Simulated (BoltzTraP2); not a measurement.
# MoSe₂: S against the chemical potential

MoSe₂ in the hexagonal space group P6₃/mmc; a = 3.288 Å and c = 12.900 Å. Bands from the unnamed code with LDA, interpolated and summed by BoltzTraP2 with a constant relaxation time.

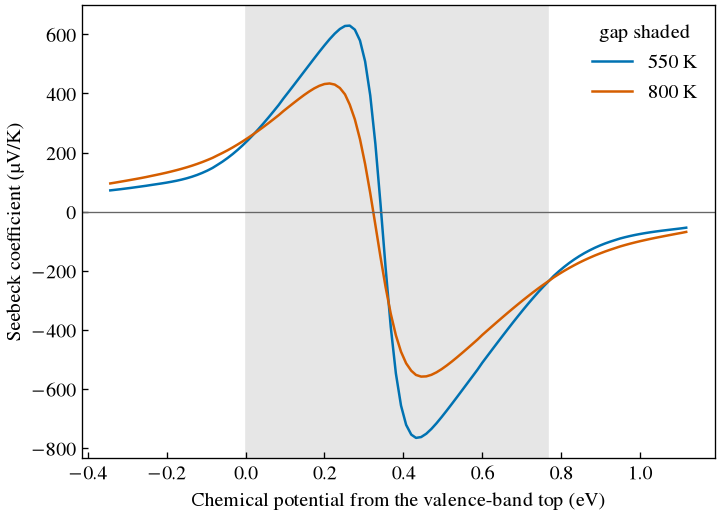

At 550 K S reaches 629 µV/K on the hole side of the gap and −765 µV/K on the electron side. It passes through zero at 0.34 eV, where the parts of holes and electrons cancel, close to the middle of the gap. The rule of Goldsmid and Sharp, E_g ≈ 2e|S|T at the largest |S|, gives 0.84 eV; the gap of these bands is 0.77 eV. LDA tends to make gaps too small, and the peaks with them. Spin–orbit coupling is left out; it would split the bands at the edges, which can change the curves for holes most.

Values given without a source come from calculations.

Measured cost of this study's runs, whether or not they are used above (LDA, MoSe2, 6 atoms), all on 4 threads of Arm Neoverse V2, shared host:

| program | run | k-mesh | cutoff | dense mesh | wall time |
| --- | --- | --- | --- | --- | --- |
| unnamed code | SCF | 9×9×2 | 420 eV | – | 2.2 s |
| unnamed code | SCF, dense-mesh levels and bands, from a saved state | 9×9×2 | 420 eV | 18×18×4 | 9.4 s |
| BoltzTraP2 | BoltzTraP2 interpolation and integration | – | – | 18×18×4 | 4.5 s |
